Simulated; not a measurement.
# BN: infrared lines

BN, hexagonal, space group P6₃mc (No. 186), a = 2.525 Å and c = 4.179 Å. The modes were computed with LDA by linear response, at the computed lattice constants. Each line is drawn with a width of 12 cm⁻¹, chosen for the plot; the lines are those of transverse modes, and the longitudinal ones of polar modes lie higher.

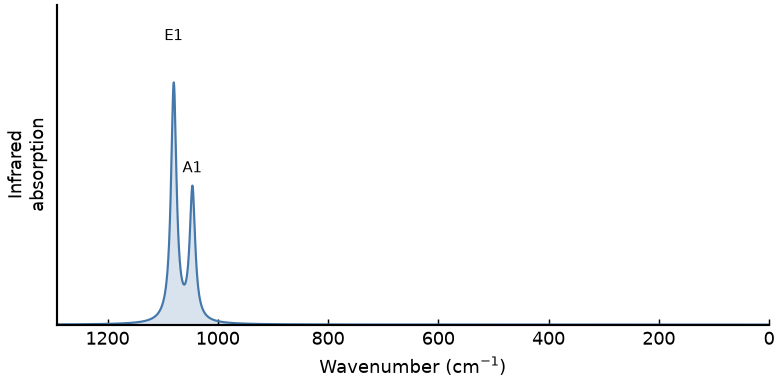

The primitive cell has four atoms, so there are 9 optical modes at the zone centre; they fall on six frequencies. In the infrared spectrum the E1 mode at 1079.8 cm⁻¹ is the strongest.

```
frequency (cm⁻¹)  modes  infrared (strongest = 100)
           477.4      2                           0
           982.0      2                           0
           982.8      1                           0
          1045.9      1                          55
          1079.8      2                         100
          1136.1      1                           0
```

Cost of the run (DFPT phonons, LDA, BN, 4 atoms, k-mesh 9×9×6, cutoff 1142.9 eV): 8.6 s of wall time on 8 threads of Intel Xeon 6975P-C (Granite Rapids), shared host.
